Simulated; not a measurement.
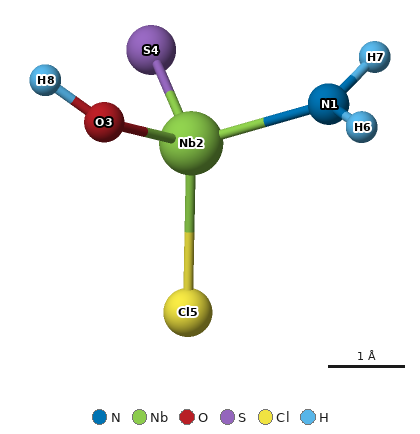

Fig. 1: The structure as given in the input (ball-and-stick view, seen at a tilt; atoms are numbered from 1 in the order of the input). Sticks mark near contacts.

# Run report: NbNH3SClO, molecular dynamics (part 1 of 3)

- system: NbNH3SClO, SMILES [NH2][Nb]([OH])(=[S])[Cl]
- method: RKS revPBE-d3bjatm/def2-SVP

The geometry comes from this level: PBE0-D4/def2-TZVP. Figures and captions count atoms from 1; the log counts them from 0 in places.

Input:
```yaml
crystal:
  periodic: [false, false, false]
  atoms:
    - {symbol: N, position_ang: [-0.583921, 1.309138, 0.351689]}
    - {symbol: Nb, position_ang: [0.173048, -0.301461, -0.431552]}
    - {symbol: O, position_ang: [0.981320, -1.326141, 0.920100]}
    - {symbol: S, position_ang: [-1.458778, -1.334299, -1.344703]}
    - {symbol: Cl, position_ang: [1.760729, 0.265488, -1.999330]}
    - {symbol: H, position_ang: [-0.066019, 1.899078, 0.990447]}
    - {symbol: H, position_ang: [-1.525803, 1.649243, 0.228723]}
    - {symbol: H, position_ang: [0.811623, -2.218246, 1.228725]}
basis:
  gaussian: {orbitals: def2-SVP}
hamiltonian: {xc: {name: revPBE}, dispersion: d3bjatm}
md: {timestep: 0.5 fs, n_steps: 50, ensemble: nve, temperature: 700, initial_velocities: maxwell_boltzmann, seed: 340}
```

Machine: 4 threads of Arm Neoverse V1, 23 GiB of memory available, shared host.

Run as:
```bash
dft run in.yaml --threads 4 --pin off --events-out ev --progress --plain --max-ram 10444MiB
```

Log:
```
Functional definition: revPBE
  name "revPBE"
  cite "Zhang & Yang, Phys. Rev. Lett. 80, 890 (1998) doi:10.1103/PhysRevLett.80.890"
  cite "Perdew, Burke & Ernzerhof, Phys. Rev. Lett. 77, 3865 (1996) doi:10.1103/PhysRevLett.77.3865"
  parameter kappa = 1.245
  parameter beta = 0.06672455060314922
  exchange = pbe_x(kappa = kappa, mu = beta*pi^2/3)
  correlation = pbe_c(beta = beta)
1166 factors; their error is unknown
mean field evaluation 1: about -28473.2190 eV, gradient 8.2e1 eV
mean field evaluation 2: about -28333.1934 eV, gradient 2.4e2 eV
mean field evaluation 4: about -28473.6992 eV, gradient 7.3e1 eV
mean field evaluation 8: about -28486.5450 eV, gradient 2.2e0 eV
mean field evaluation 16: about -28486.5002 eV, gradient 5.0e-3 eV
mean field -28486.50018630 eV, -1046.8595730031 hartree, gradient 1.4e-5 eV, S^2 0.000000; 0 other end points of the search recorded, 0 dependent functions left out
the calculation of the forces begins
reference -28486.50027962 eV, -1046.8595764328 hartree; 32, 32 occupied and 78, 78 virtual orbitals, 1166 factors
md step     0: t =     0.00 fs  T =   700.0 K  F+E_penalty+E_count = -28487.03379052 eV  E_kin = 0.542892 eV  conserved = -28486.49089853 eV  (33 SCF iters)
these checks for a lower state are left out or cut short: starts, cluster_reference, orbital_swaps, neighbouring_geometries, increment
1166 factors; their error is unknown
mean field -28486.48458884 eV, -1046.8589998072 hartree, gradient 2.3e-5 eV, S^2 0.000000; 0 other end points of the search recorded, 0 dependent functions left out
the calculation of the forces begins
reference -28486.48468220 eV, -1046.8590032382 hartree; 32, 32 occupied and 78, 78 virtual orbitals, 1166 factors
md step     1: t =     0.50 fs  T =   680.1 K  F+E_penalty+E_count = -28487.01776392 eV  E_kin = 0.527478 eV  conserved = -28486.49028562 eV  (33 SCF iters)
[... from here on the SCF iterations and repeated set-up lines of each step are left out, up to the last step ...]
md step     2: t =     1.00 fs  T =   638.5 K  F+E_penalty+E_count = -28486.98428819 eV  E_kin = 0.495180 eV  conserved = -28486.48910808 eV  (33 SCF iters)
md step     3: t =     1.50 fs  T =   596.8 K  F+E_penalty+E_count = -28486.95096312 eV  E_kin = 0.462871 eV  conserved = -28486.48809168 eV  (33 SCF iters)
md step     4: t =     2.00 fs  T =   574.4 K  F+E_penalty+E_count = -28486.93323774 eV  E_kin = 0.445469 eV  conserved = -28486.48776846 eV  (33 SCF iters)
md step     5: t =     2.50 fs  T =   577.9 K  F+E_penalty+E_count = -28486.93634784 eV  E_kin = 0.448185 eV  conserved = -28486.48816286 eV  (33 SCF iters)
md step     6: t =     3.00 fs  T =   600.5 K  F+E_penalty+E_count = -28486.95463656 eV  E_kin = 0.465737 eV  conserved = -28486.48889984 eV  (34 SCF iters)
md step     7: t =     3.50 fs  T =   628.3 K  F+E_penalty+E_count = -28486.97687450 eV  E_kin = 0.487304 eV  conserved = -28486.48957008 eV  (34 SCF iters)
md step     8: t =     4.00 fs  T =   647.8 K  F+E_penalty+E_count = -28486.99241378 eV  E_kin = 0.502431 eV  conserved = -28486.48998326 eV  (34 SCF iters)
md step     9: t =     4.50 fs  T =   650.2 K  F+E_penalty+E_count = -28486.99439485 eV  E_kin = 0.504250 eV  conserved = -28486.49014436 eV  (33 SCF iters)
md step    10: t =     5.00 fs  T =   631.8 K  F+E_penalty+E_count = -28486.98010826 eV  E_kin = 0.490029 eV  conserved = -28486.49007963 eV  (33 SCF iters)
md step    11: t =     5.50 fs  T =   594.6 K  F+E_penalty+E_count = -28486.95086429 eV  E_kin = 0.461143 eV  conserved = -28486.48972129 eV  (33 SCF iters)
md step    12: t =     6.00 fs  T =   546.6 K  F+E_penalty+E_count = -28486.91292662 eV  E_kin = 0.423937 eV  conserved = -28486.48898937 eV  (33 SCF iters)
md step    13: t =     6.50 fs  T =   503.1 K  F+E_penalty+E_count = -28486.87824289 eV  E_kin = 0.390198 eV  conserved = -28486.48804511 eV  (33 SCF iters)
md step    14: t =     7.00 fs  T =   482.3 K  F+E_penalty+E_count = -28486.86144884 eV  E_kin = 0.374022 eV  conserved = -28486.48742703 eV  (33 SCF iters)
md step    15: t =     7.50 fs  T =   495.1 K  F+E_penalty+E_count = -28486.87166673 eV  E_kin = 0.383959 eV  conserved = -28486.48770794 eV  (34 SCF iters)
md step    16: t =     8.00 fs  T =   535.6 K  F+E_penalty+E_count = -28486.90430008 eV  E_kin = 0.415411 eV  conserved = -28486.48888904 eV  (34 SCF iters)
md step    17: t =     8.50 fs  T =   581.4 K  F+E_penalty+E_count = -28486.94123254 eV  E_kin = 0.450932 eV  conserved = -28486.49030043 eV  (34 SCF iters)
md step    18: t =     9.00 fs  T =   605.5 K  F+E_penalty+E_count = -28486.96075050 eV  E_kin = 0.469594 eV  conserved = -28486.49115655 eV  (34 SCF iters)
md step    19: t =     9.50 fs  T =   591.0 K  F+E_penalty+E_count = -28486.94943837 eV  E_kin = 0.458371 eV  conserved = -28486.49106785 eV  (33 SCF iters)
md step    20: t =    10.00 fs  T =   539.3 K  F+E_penalty+E_count = -28486.90840635 eV  E_kin = 0.418279 eV  conserved = -28486.49012695 eV  (34 SCF iters)
md step    21: t =    10.50 fs  T =   468.4 K  F+E_penalty+E_count = -28486.85207410 eV  E_kin = 0.363302 eV  conserved = -28486.48877224 eV  (34 SCF iters)
md step    22: t =    11.00 fs  T =   404.5 K  F+E_penalty+E_count = -28486.80134691 eV  E_kin = 0.313729 eV  conserved = -28486.48761752 eV  (34 SCF iters)
md step    23: t =    11.50 fs  T =   369.9 K  F+E_penalty+E_count = -28486.77407806 eV  E_kin = 0.286887 eV  conserved = -28486.48719131 eV  (33 SCF iters)
md step    24: t =    12.00 fs  T =   373.0 K  F+E_penalty+E_count = -28486.77695380 eV  E_kin = 0.289306 eV  conserved = -28486.48764819 eV  (34 SCF iters)
md step    25: t =    12.50 fs  T =   405.3 K  F+E_penalty+E_count = -28486.80305199 eV  E_kin = 0.314353 eV  conserved = -28486.48869926 eV  (34 SCF iters)
md step    26: t =    13.00 fs  T =   446.4 K  F+E_penalty+E_count = -28486.83609084 eV  E_kin = 0.346248 eV  conserved = -28486.48984282 eV  (34 SCF iters)
md step    27: t =    13.50 fs  T =   473.8 K  F+E_penalty+E_count = -28486.85808578 eV  E_kin = 0.367431 eV  conserved = -28486.49065481 eV  (34 SCF iters)
md step    28: t =    14.00 fs  T =   471.0 K  F+E_penalty+E_count = -28486.85616580 eV  E_kin = 0.365281 eV  conserved = -28486.49088513 eV  (34 SCF iters)
md step    29: t =    14.50 fs  T =   433.7 K  F+E_penalty+E_count = -28486.82681551 eV  E_kin = 0.336398 eV  conserved = -28486.49041721 eV  (34 SCF iters)
md step    30: t =    15.00 fs  T =   371.9 K  F+E_penalty+E_count = -28486.77772448 eV  E_kin = 0.288413 eV  conserved = -28486.48931156 eV  (34 SCF iters)
md step    31: t =    15.50 fs  T =   307.5 K  F+E_penalty+E_count = -28486.72643186 eV  E_kin = 0.238459 eV  conserved = -28486.48797311 eV  (34 SCF iters)
md step    32: t =    16.00 fs  T =   266.3 K  F+E_penalty+E_count = -28486.69366968 eV  E_kin = 0.206549 eV  conserved = -28486.48712113 eV  (34 SCF iters)
md step    33: t =    16.50 fs  T =   264.5 K  F+E_penalty+E_count = -28486.69245287 eV  E_kin = 0.205158 eV  conserved = -28486.48729478 eV  (34 SCF iters)
md step    34: t =    17.00 fs  T =   298.9 K  F+E_penalty+E_count = -28486.72018077 eV  E_kin = 0.231837 eV  conserved = -28486.48834373 eV  (34 SCF iters)
md step    35: t =    17.50 fs  T =   349.7 K  F+E_penalty+E_count = -28486.76078216 eV  E_kin = 0.271189 eV  conserved = -28486.48959308 eV  (34 SCF iters)
md step    36: t =    18.00 fs  T =   392.2 K  F+E_penalty+E_count = -28486.79465589 eV  E_kin = 0.304205 eV  conserved = -28486.49045079 eV  (34 SCF iters)
md step    37: t =    18.50 fs  T =   409.0 K  F+E_penalty+E_count = -28486.80788912 eV  E_kin = 0.317181 eV  conserved = -28486.49070813 eV  (34 SCF iters)
md step    38: t =    19.00 fs  T =   394.1 K  F+E_penalty+E_count = -28486.79604030 eV  E_kin = 0.305634 eV  conserved = -28486.49040653 eV  (34 SCF iters)
md step    39: t =    19.50 fs  T =   353.5 K  F+E_penalty+E_count = -28486.76385058 eV  E_kin = 0.274189 eV  conserved = -28486.48966128 eV  (34 SCF iters)
md step    40: t =    20.00 fs  T =   302.6 K  F+E_penalty+E_count = -28486.72332679 eV  E_kin = 0.234669 eV  conserved = -28486.48865819 eV  (34 SCF iters)
md step    41: t =    20.50 fs  T =   261.4 K  F+E_penalty+E_count = -28486.69044671 eV  E_kin = 0.202713 eV  conserved = -28486.48773335 eV  (34 SCF iters)
md step    42: t =    21.00 fs  T =   248.0 K  F+E_penalty+E_count = -28486.67965877 eV  E_kin = 0.192332 eV  conserved = -28486.48732718 eV  (34 SCF iters)
md step    43: t =    21.50 fs  T =   270.0 K  F+E_penalty+E_count = -28486.69712355 eV  E_kin = 0.209385 eV  conserved = -28486.48773873 eV  (34 SCF iters)
md step    44: t =    22.00 fs  T =   319.1 K  F+E_penalty+E_count = -28486.73636088 eV  E_kin = 0.247498 eV  conserved = -28486.48886258 eV  (34 SCF iters)
md step    45: t =    22.50 fs  T =   373.7 K  F+E_penalty+E_count = -28486.78003777 eV  E_kin = 0.289858 eV  conserved = -28486.49017958 eV  (34 SCF iters)
md step    46: t =    23.00 fs  T =   408.7 K  F+E_penalty+E_count = -28486.80796127 eV  E_kin = 0.316934 eV  conserved = -28486.49102731 eV  (34 SCF iters)
md step    47: t =    23.50 fs  T =   407.8 K  F+E_penalty+E_count = -28486.80724074 eV  E_kin = 0.316297 eV  conserved = -28486.49094348 eV  (34 SCF iters)
md step    48: t =    24.00 fs  T =   373.1 K  F+E_penalty+E_count = -28486.77931819 eV  E_kin = 0.289389 eV  conserved = -28486.48992930 eV  (34 SCF iters)
md step    49: t =    24.50 fs  T =   323.9 K  F+E_penalty+E_count = -28486.73974389 eV  E_kin = 0.251198 eV  conserved = -28486.48854598 eV  (34 SCF iters)
these checks for a lower state are left out or cut short: starts, cluster_reference, orbital_swaps, neighbouring_geometries, increment
1166 factors; their error is unknown
mean field evaluation 416: about -28486.2470 eV, gradient 9.3e-1 eV
mean field -28486.19038749 eV, -1046.8481881069 hartree, gradient 2.2e-5 eV, S^2 0.000000; 0 other end points of the search recorded, 0 dependent functions left out
the calculation of the forces begins
reference -28486.19048029 eV, -1046.8481915171 hartree; 32, 32 occupied and 78, 78 virtual orbitals, 1166 factors
1166 factors; their error is unknown
mean field -28486.19038749 eV, -1046.8481881069 hartree, gradient 2.8e-5 eV, S^2 0.000000; 1 other end points of the search recorded, 0 dependent functions left out
the calculation of the forces begins
reference -28486.19048029 eV, -1046.8481915171 hartree; 32, 32 occupied and 78, 78 virtual orbitals, 1166 factors
md step    50: t =    25.00 fs  T =   286.1 K  F+E_penalty+E_count = -28486.70953279 eV  E_kin = 0.221903 eV  conserved = -28486.48763019 eV  (33 SCF iters)
```

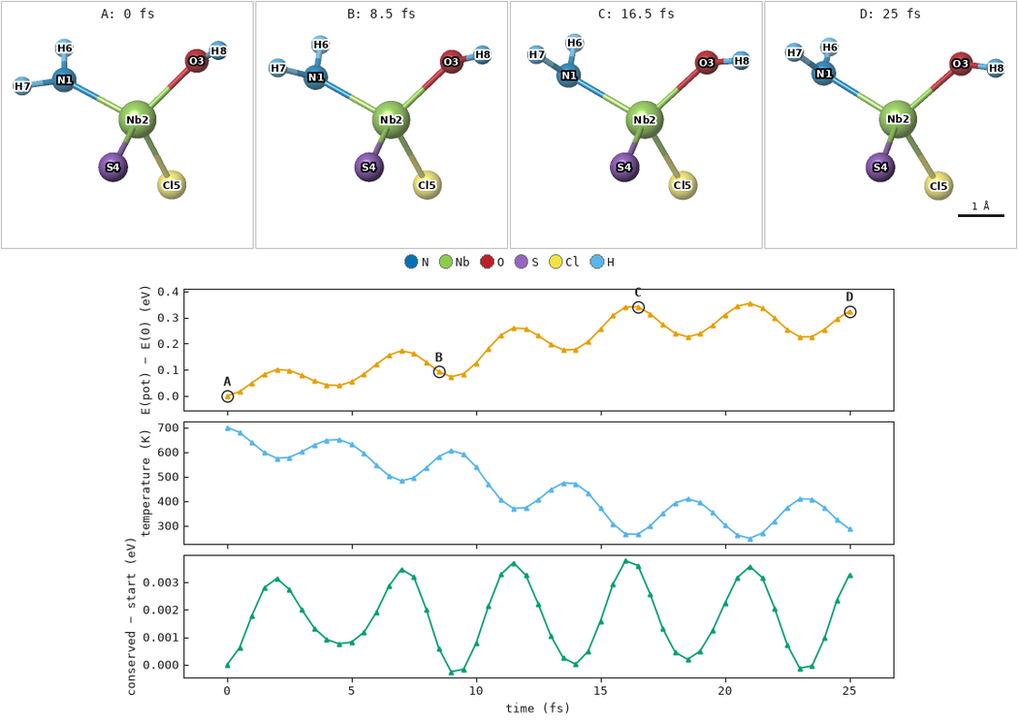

Fig. 2: Frames of the molecular dynamics (ball-and-stick, seen at an oblique angle) above the curves, on which the letters mark them. The trajectory kept here has 51 frames over 25 fs. The temperature starts at 700 K, ranges from 248 to 700 K and averages 354 K over the second half. The potential energy ends 0.324 eV above its first value. The conserved quantity stays within 0.004 eV. After an unweighted best fit of the last frame on the first, the root-mean-square displacement is 0.28 Å, and H7 has moved furthest (0.49 Å).

```
Total energy: -28486.70962558 eV, -1046.8672697549 hartree
Atom 0 at    -0.636879     1.382427     0.483767 Å, force     0.357087    -0.380013     0.784216 eV/Å
Atom 1 at     0.155074    -0.232075    -0.437898 Å, force    -0.589000    -0.509791     0.347333 eV/Å
Atom 2 at     0.932639    -1.401651     0.863886 Å, force    -0.496866     3.218007    -0.174395 eV/Å
Atom 3 at    -1.434511    -1.432724    -1.348246 Å, force     0.369814     0.563855     0.245561 eV/Å
Atom 4 at     1.816320     0.186023    -2.016727 Å, force    -0.081946     0.144672     0.050738 eV/Å
Atom 5 at     0.076650     1.997855     0.990025 Å, force    -1.191384    -0.723052    -0.515581 eV/Å
Atom 6 at    -1.569967     1.344153     0.989396 Å, force     1.183469     0.345257    -0.658352 eV/Å
Atom 7 at     1.151434    -2.301940     0.834743 Å, force     0.448826    -2.658934    -0.079520 eV/Å
Dipole moment:     0.119970     0.169377     0.638990 e Å
```

Trajectory as extended XYZ (Å, eV, eV/Å), 51 frames, from step=0 to step=50:
```
8
Properties=species:S:1:pos:R:3:forces:R:3 step=0 time_fs=0.0 energy=-28487.03379 temperature=700.0
N    -0.5839    1.3091    0.3517    0.0833  -0.2418  -0.1510
Nb    0.1730   -0.3015   -0.4316    0.2694   0.1795  -0.0077
O     0.9813   -1.3261    0.9201    0.3916   0.3485   0.2335
S    -1.4588   -1.3343   -1.3447   -0.6541  -0.4018  -0.3547
Cl    1.7607    0.2655   -1.9993    0.3512   0.1337  -0.3581
H    -0.0660    1.8991    0.9904    0.3367   0.4163   0.4432
H    -1.5258    1.6492    0.2287   -0.6576   0.2820  -0.0659
H     0.8116   -2.2182    1.2287   -0.1205  -0.7165   0.2608
8
Properties=species:S:1:pos:R:3:forces:R:3 step=1 time_fs=0.5 energy=-28487.01776 temperature=680.1
N    -0.5858    1.3141    0.3551    0.2402  -0.8740  -0.5589
Nb    0.1729   -0.3003   -0.4322    0.2047   0.2332   0.0540
O     0.9797   -1.3270    0.9185    0.2577  -0.4595   0.5126
S    -1.4577   -1.3361   -1.3444   -0.6465  -0.3904  -0.3513
Cl    1.7613    0.2636   -1.9991    0.3577   0.1370  -0.3636
H    -0.0674    1.8900    0.9848    0.6670   0.8000   0.8529
H    -1.5259    1.6369    0.2542   -1.0979   0.4338  -0.1078
H     0.8236   -2.2395    1.2290    0.0171   0.1199  -0.0379
8
Properties=species:S:1:pos:R:3:forces:R:3 step=2 time_fs=1.0 energy=-28486.98429 temperature=638.5
N    -0.5876    1.3189    0.3583    0.3100  -1.3644  -0.9211
Nb    0.1728   -0.2991   -0.4328    0.1422   0.2822   0.1146
O     0.9782   -1.3280    0.9171    0.1661  -1.1744   0.7501
S    -1.4567   -1.3379   -1.3442   -0.6380  -0.3789  -0.3476
Cl    1.7619    0.2618   -1.9989    0.3640   0.1403  -0.3689
H    -0.0671    1.8828    0.9812    0.9367   1.1054   1.1828
H    -1.5287    1.6256    0.2794   -1.3920   0.5260  -0.1138
H     0.8357   -2.2604    1.2292    0.1110   0.8639  -0.2960
8
Properties=species:S:1:pos:R:3:forces:R:3 step=3 time_fs=1.5 energy=-28486.95096 temperature=596.8
N    -0.5894    1.3235    0.3615    0.2895  -1.6440  -1.1667
Nb    0.1726   -0.2979   -0.4334    0.0832   0.3261   0.1749
O     0.9767   -1.3291    0.9157    0.1169  -1.7324   0.9253
S    -1.4558   -1.3397   -1.3440   -0.6283  -0.3676  -0.3434
Cl    1.7626    0.2600   -1.9988    0.3702   0.1436  -0.3741
H    -0.0647    1.8783    0.9805    1.0856   1.2750   1.3668
H    -1.5348    1.6155    0.3043   -1.4772   0.5479  -0.0891
H     0.8480   -2.2793    1.2287    0.1600   1.4514  -0.4937
```

Cost: the run behind this (8 atoms in its input) took 70 s of wall time on 4 threads of Arm Neoverse V1. The machine was shared, so the time is rough. The program was a development build.
